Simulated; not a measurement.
# LiF: the dielectric function

Griceite (LiF), cubic, space group Fm3̄m (No. 225), a = 4.028 Å. The program computed the response with r²SCAN, for independent particles, on a mesh of 14 × 14 × 14 k-points with the bands interpolated in between, with Gaussian lines of 0.17 eV full width.

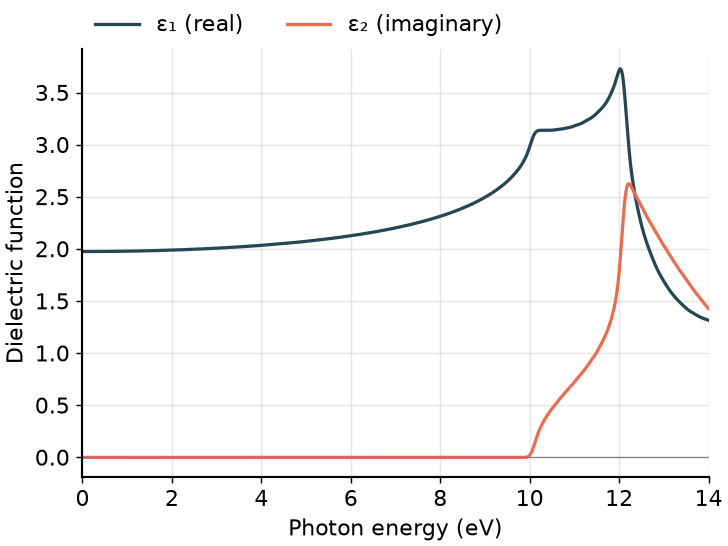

The curve of ε₁ starts from ε∞ = 1.98, which gives a refractive index of 1.41 for light well below the gap. ε₂ is largest at 12.2 eV, where it reaches 2.62. ε₁ stays positive throughout the range shown. The smallest vertical gap is 10.07 eV; what little ε₂ shows below it comes from the line width.

The attraction between electron and hole is left out; with a gap this wide it binds excitons that shape the first part of a measured spectrum. Local fields are left out too. Since r²SCAN tends to underestimate gaps, a measured spectrum probably starts at higher energy, and what the run absorbs below the true gap is an error of the functional.

Measured cost: 3.7 s on 4 threads of Arm Neoverse V2, shared host (SCF, optical response and bands, r2SCAN, LiF, 2 atoms, k-mesh 10×10×10, cutoff 500 eV, dense mesh 14×14×14).
